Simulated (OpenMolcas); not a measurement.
# Os⁴⁺: multiconfigurational calculation

Os⁴⁺. Computed at this level: state-averaged SS-CASPT2, IPEA shift 0.35, real shift 0.05 hartree, closed shells 4f 5s 5p correlated, active space 4 electrons in the shell 5d, basis ANO-RCC-VQZP, DKH3 scalar Hamiltonian, spin-orbit coupling by RASSI with atomic mean-field integrals (OpenMolcas).

### The input
```
&GATEWAY
Coord
1

Os 0.0 0.0 0.0
Basis=ANO-RCC-VQZP
Group=XYZ
NoMove
AngMom=0.0 0.0 0.0
AMFI
&SEWARD
Relativistic=R03O02
&RASSCF
FileOrb=start.orb
Symmetry=1
Spin=5
nActEl=4 0 0
Inactive=15 19
Ras2=5 0
CIRoot=5 5 1
SDav=5
CIMx=300
Iter=120 100
PrWF=0.3
OrbListing=Nothing
MaxOrb=0
Atom
>>> COPY $Project.JobIph JOB001
&RASSCF
FileOrb=start.orb
Symmetry=1
Spin=3
nActEl=4 0 0
Inactive=15 19
Ras2=5 0
CIRoot=45 45 1
SDav=45
CIMx=300
Iter=120 100
PrWF=0.3
OrbListing=Nothing
MaxOrb=0
Atom
CIOnly
>>> COPY $Project.JobIph JOB002
&RASSCF
FileOrb=start.orb
Symmetry=1
Spin=1
nActEl=4 0 0
Inactive=15 19
Ras2=5 0
CIRoot=50 50 1
SDav=50
CIMx=300
Iter=120 100
PrWF=0.3
OrbListing=Nothing
MaxOrb=0
Atom
CIOnly
>>> COPY $Project.JobIph JOB003
&RASSI
NrOfJobIphs=3 5 35 13
1 2 3 4 5
1 2 3 4 5 6 7 8 9 10 11 12 13 14 15 16 17 18 19 20 21 22 23 24 25 26 27
28 29 30 31 32 33 34 35
1 2 3 4 5 6 7 8 9 10 11 12 13
IphNames
JOB001
JOB002
JOB003
EJob
SpinOrbit
DIPRint=1.0
SOCoupling=1000.0
Subsets=2
MEES
Property=10
'ANGMOM' 1 'ANGMOM' 2 'ANGMOM' 3 'MLTPL  1' 1 'MLTPL  1' 2 'MLTPL  1' 3
'AMFI' 1 'AMFI' 2 'AMFI' 3 'MLTPL  2' 6
SOProperty=3
'ANGMOM' 1 'ANGMOM' 2 'ANGMOM' 3
>>> COPY JOB001 $Project.JobIph
&CASPT2
Multistate=5 1 2 3 4 5
Frozen=14 9
IPEA=0.35
Shift=0.05
MaxIter=60
WThr=0.0 0.3 0.05
PrWF=0.5
NoMix
>>> COPY JOB002 $Project.JobIph
&CASPT2
Multistate=35 1 2 3 4 5 6 7 8 9 10 11 12 13 14 15 16 17 18 19 20 21 22
23 24 25 26 27 28 29 30 31 32 33 34 35
Frozen=14 9
IPEA=0.35
Shift=0.05
MaxIter=60
WThr=0.0 0.3 0.05
PrWF=0.5
NoMix
>>> COPY JOB003 $Project.JobIph
&CASPT2
Multistate=13 1 2 3 4 5 6 7 8 9 10 11 12 13
Frozen=14 9
IPEA=0.35
Shift=0.05
MaxIter=60
WThr=0.0 0.3 0.05
PrWF=0.5
NoMix
```

The file start.orb holds starting orbitals from an earlier step. A driver script formed the levels outside the program, from RASSI's spin-orbit matrix and the CASPT2 energies (for multi-state variants, the effective Hamiltonian), averaged over the components of each term or state. The log and the time are those of the CASPT2 step.

Launched with:
```bash
OMP_NUM_THREADS=1 MOLCAS_MEM=2252 MOLCAS_PROJECT=a pymolcas a.inp > a.log  # once for each step of the input, in one work folder
```

### Output (extracts)
```
--- CASPT2 ---
Orbital specifications:
      -----------------------

      Symmetry species                           1   2
                                                ag  au
      Frozen orbitals                           14   9
      Inactive orbitals                          1  10
      Active orbitals                            5   0
      Secondary orbitals                        46  55
      Deleted orbitals                           0   0
      Number of basis functions                 66  74
Type of calculation                        MS-CASPT2
      Fock operator                              state-specific
      IPEA shift                                 0.35
      Real shift                                 0.05
      Imaginary shift                            0.00
      The input orbitals will be transformed to quasi-canonical
Reference energy:      -17250.6564282067
      E2 (Non-variational):      -1.2187028622
      Shift correction:          -0.0044934956
      E2 (Variational):          -1.2231963578
      Total energy:          -17251.8796245644
      Residual norm:              0.0000000670
      Reference weight:           0.91754
      Contributions to the CASPT2 correlation energy
      Active & Virtual Only:         -0.0322995713
      One Inactive Excited:          -0.2477432613
      Two Inactive Excited:          -0.9386600296
Reference energy:      -17250.6564282067
      E2 (Non-variational):      -1.2187082557
      Shift correction:          -0.0044936168
      E2 (Variational):          -1.2232018725
      Total energy:          -17251.8796300792
      Residual norm:              0.0000000702
      Reference weight:           0.91754
      Contributions to the CASPT2 correlation energy
      Active & Virtual Only:         -0.0322996201
      One Inactive Excited:          -0.2477487906
      Two Inactive Excited:          -0.9386598450
::    CASPT2 Root  1     Total energy: -17251.87962456
::    CASPT2 Root  2     Total energy: -17251.87963008
::    CASPT2 Root  3     Total energy: -17251.87964103
::    CASPT2 Root  4     Total energy: -17251.87963568
::    CASPT2 Root  5     Total energy: -17251.87966878
::    MS-CASPT2 Root  1     Total energy: -17251.87967016
::    MS-CASPT2 Root  2     Total energy: -17251.87964755
::    MS-CASPT2 Root  3     Total energy: -17251.87964057
::    MS-CASPT2 Root  4     Total energy: -17251.87962245
::    MS-CASPT2 Root  5     Total energy: -17251.87961940
--- CASPT2 ---
Orbital specifications:
      -----------------------

      Symmetry species                           1   2
                                                ag  au
      Frozen orbitals                           14   9
      Inactive orbitals                          1  10
      Active orbitals                            5   0
      Secondary orbitals                        46  55
      Deleted orbitals                           0   0
      Number of basis functions                 66  74
Type of calculation                        MS-CASPT2
      Fock operator                              state-specific
      IPEA shift                                 0.35
      Real shift                                 0.05
      Imaginary shift                            0.00
      The input orbitals will be transformed to quasi-canonical
Reference energy:      -17250.5738825735
      E2 (Non-variational):      -1.2289028488
      Shift correction:          -0.0046418605
      E2 (Variational):          -1.2335447093
      Total energy:          -17251.8074272827
      Residual norm:              0.0000001262
      Reference weight:           0.91505
      Contributions to the CASPT2 correlation energy
      Active & Virtual Only:         -0.0395432139
      One Inactive Excited:          -0.2525362853
      Two Inactive Excited:          -0.9368233496
Reference energy:      -17250.5738825735
      E2 (Non-variational):      -1.2291332301
      Shift correction:          -0.0046537113
      E2 (Variational):          -1.2337869414
      Total energy:          -17251.8076695148
      Residual norm:              0.0000001517
      Reference weight:           0.91485
      Contributions to the CASPT2 correlation energy
      Active & Virtual Only:         -0.0396438304
      One Inactive Excited:          -0.2526148819
      Two Inactive Excited:          -0.9368745177
::    CASPT2 Root  1     Total energy: -17251.80742728
::    CASPT2 Root  2     Total energy: -17251.80766951
::    CASPT2 Root  3     Total energy: -17251.80748057
::    CASPT2 Root  4     Total energy: -17251.80749932
::    CASPT2 Root  5     Total energy: -17251.80746966
::    CASPT2 Root  6     Total energy: -17251.80741372
::    CASPT2 Root  7     Total energy: -17251.80743950
::    CASPT2 Root  8     Total energy: -17251.80756798
::    CASPT2 Root  9     Total energy: -17251.80781319
::    CASPT2 Root 10     Total energy: -17251.80758519
::    CASPT2 Root 11     Total energy: -17251.80746729
::    CASPT2 Root 12     Total energy: -17251.80478087
::    CASPT2 Root 13     Total energy: -17251.80479968
::    CASPT2 Root 14     Total energy: -17251.80479311
::    CASPT2 Root 15     Total energy: -17251.79979361
::    CASPT2 Root 16     Total energy: -17251.80010202
::    CASPT2 Root 17     Total energy: -17251.80003559
::    CASPT2 Root 18     Total energy: -17251.79976180
::    CASPT2 Root 19     Total energy: -17251.79983096
::    CASPT2 Root 20     Total energy: -17251.79956447
::    CASPT2 Root 21     Total energy: -17251.79976810
::    CASPT2 Root 22     Total energy: -17251.79222404
::    CASPT2 Root 23     Total energy: -17251.79220034
::    CASPT2 Root 24     Total energy: -17251.79221895
::    CASPT2 Root 25     Total energy: -17251.79237194
::    CASPT2 Root 26     Total energy: -17251.79211169
::    CASPT2 Root 27     Total energy: -17251.79214602
::    CASPT2 Root 28     Total energy: -17251.79225449
::    CASPT2 Root 29     Total energy: -17251.79220550
::    CASPT2 Root 30     Total energy: -17251.79229688
--- CASPT2 ---
Orbital specifications:
      -----------------------

      Symmetry species                           1   2
                                                ag  au
      Frozen orbitals                           14   9
      Inactive orbitals                          1  10
      Active orbitals                            5   0
      Secondary orbitals                        46  55
      Deleted orbitals                           0   0
      Number of basis functions                 66  74
Type of calculation                        MS-CASPT2
      Fock operator                              state-specific
      IPEA shift                                 0.35
      Real shift                                 0.05
      Imaginary shift                            0.00
      The input orbitals will be transformed to quasi-canonical
Reference energy:      -17250.5326097569
      E2 (Non-variational):      -1.2347519600
      Shift correction:          -0.0047199831
      E2 (Variational):          -1.2394719431
      Total energy:          -17251.7720817000
      Residual norm:              0.0000000675
      Reference weight:           0.91374
      Contributions to the CASPT2 correlation energy
      Active & Virtual Only:         -0.0429513804
      One Inactive Excited:          -0.2561140599
      Two Inactive Excited:          -0.9356865197
Reference energy:      -17250.5326097569
      E2 (Non-variational):      -1.2344110144
      Shift correction:          -0.0047133503
      E2 (Variational):          -1.2391243647
      Total energy:          -17251.7717341216
      Residual norm:              0.0000000690
      Reference weight:           0.91385
      Contributions to the CASPT2 correlation energy
      Active & Virtual Only:         -0.0428689499
      One Inactive Excited:          -0.2558385549
      Two Inactive Excited:          -0.9357035096
::    CASPT2 Root  1     Total energy: -17251.77208170
::    CASPT2 Root  2     Total energy: -17251.77173412
::    CASPT2 Root  3     Total energy: -17251.77191915
::    CASPT2 Root  4     Total energy: -17251.77182318
::    CASPT2 Root  5     Total energy: -17251.77180305
::    CASPT2 Root  6     Total energy: -17251.77223341
::    CASPT2 Root  7     Total energy: -17251.77223156
::    CASPT2 Root  8     Total energy: -17251.77166566
::    CASPT2 Root  9     Total energy: -17251.77207159
::    CASPT2 Root 10     Total energy: -17251.77172248
::    CASPT2 Root 11     Total energy: -17251.77225862
::    CASPT2 Root 12     Total energy: -17251.77210209
::    CASPT2 Root 13     Total energy: -17251.77199269
::    MS-CASPT2 Root  1     Total energy: -17251.77569767
::    MS-CASPT2 Root  2     Total energy: -17251.77463828
::    MS-CASPT2 Root  3     Total energy: -17251.77428471
::    MS-CASPT2 Root  4     Total energy: -17251.77380755
::    MS-CASPT2 Root  5     Total energy: -17251.77298658
::    MS-CASPT2 Root  6     Total energy: -17251.77213192
::    MS-CASPT2 Root  7     Total energy: -17251.77158088
::    MS-CASPT2 Root  8     Total energy: -17251.77126482
::    MS-CASPT2 Root  9     Total energy: -17251.77097409
::    MS-CASPT2 Root 10     Total energy: -17251.77062249
::    MS-CASPT2 Root 11     Total energy: -17251.77012908
::    MS-CASPT2 Root 12     Total energy: -17251.76917127
::    MS-CASPT2 Root 13     Total energy: -17251.76834996
```

### Spin-orbit levels, grouped by J and assigned

| Configuration | Level | E (cm⁻¹) | LS purity (%) | Landé g |
| --- | --- | --- | --- | --- |
| 5d⁴ | ⁵D₀ | 0 | 74 | – |
| 5d⁴ | ⁵D₁ | 3,055 | 85 | 1.500 |
| 5d⁴ | ⁵D₂ | 6,940 | 94 | 1.488 |
| 5d⁴ | ⁵D₃ | 9,704 | 90 | 1.465 |
| 5d⁴ | ⁵D₄ | 12,210 | 80 | 1.446 |
| 5d⁴ | ³P₀ | 21,490 | 74 | – |
| 5d⁴ | ³H₄ | 22,090 | 65 | 0.911 |

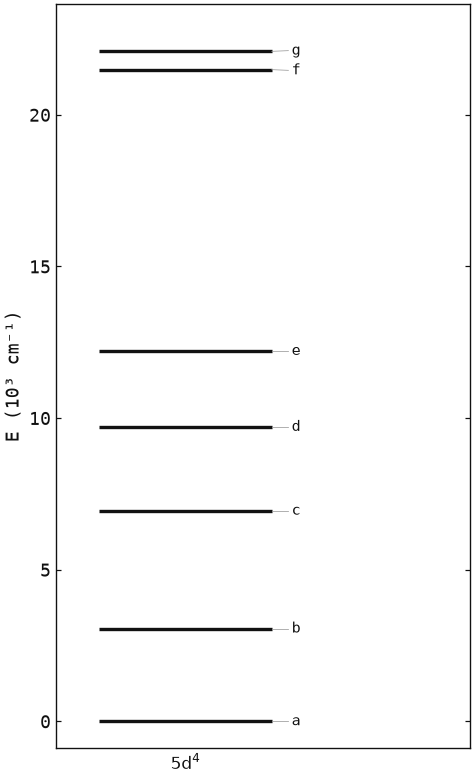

Fig. 1: The lowest computed levels of Os V (Os⁴⁺), 7 of them lettered. a: 5d⁴ ⁵D₀ at 0; b: 5d⁴ ⁵D₁ at 3,050 cm⁻¹; c: 5d⁴ ⁵D₂ at 6,940 cm⁻¹; d: 5d⁴ ⁵D₃ at 9,700 cm⁻¹; e: 5d⁴ ⁵D₄ at 12,200 cm⁻¹; f: 5d⁴ ³P₀ at 21,500 cm⁻¹; g: 5d⁴ ³H₄ at 22,100 cm⁻¹.

### Summary

- outcome: converged
- lowest level: 5d⁴ ⁵D₀
- first excited level: 5d⁴ ⁵D₁, 3,055 cm⁻¹ (measured: 4,311)
- energy of the lowest spin-free term: −17251.87964 hartree
- energy of the lowest spin-orbit level: −17251.93339 hartree
- CASPT2 correlation energy: −1.2232 hartree
- largest spread among components of a term: 130.1 cm⁻¹
- lowest reference weight: 0.908
- hardware: 1 thread of Arm Neoverse V2, 24 GiB of memory available, shared host
- wall time: 72 s

### Notes

The components of ¹I, which symmetry makes degenerate, are split by 130 cm⁻¹ in CASPT2, and those of 4 more by over 50 cm⁻¹. This is an artefact; the levels of such states rest on averages and are uncertain by about as much. The run is of multi-state type; this report uses its single-state energies. Caveats: only configurations of the active space are included; spin-free states above about 29,000 cm⁻¹ are left out of the spin-orbit step.
